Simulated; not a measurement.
# Spin waves in EuRh₂Si₂

EuRh₂Si₂ in the tetragonal space group I4/mmm; a = 4.097 Å and c = 10.237 Å. Magnons computed with PBEsol with a Hubbard term (U − J = 6.0 eV on Eu, a chosen value on which the result depends), from exchange couplings between the atomic moments.

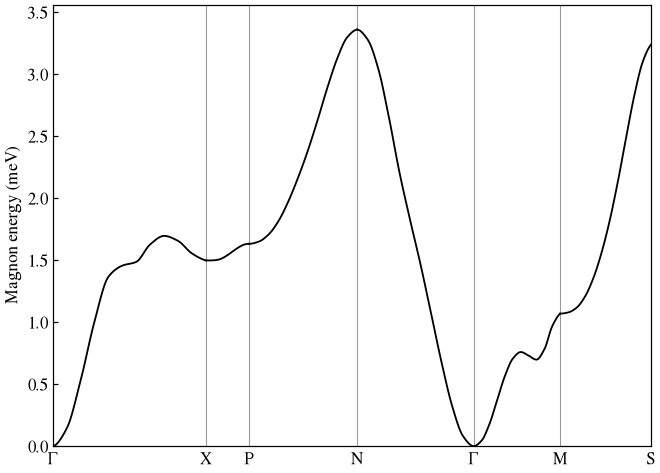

The order computed is ferromagnetic, with moments of 6.87 μB on Eu. Of the magnetic orders that were compared for this material it has the lowest energy; the real crystal may still order differently. The one branch reaches up to 3.4 meV, at N. From Γ towards X the energy starts as the square of the wavevector, as it should in a ferromagnet. Spin–orbit coupling, which would open a small gap at Γ, and the damping by electron–hole excitations are left out. In a metal that damping can wash out the upper part of the spectrum.

The structure is taken as given: this run doesn't tell whether it is the form that the compound takes at room conditions.

The run (SCF, exchange couplings and bands, from a saved state, PBEsol+U, spin-polarised, EuSi2Rh2, 5 atoms, k-mesh 12×12×12, cutoff 420 eV) took 48 min on 8 threads of Arm Neoverse V1, shared host. The earlier runs whose files it reads are not counted.
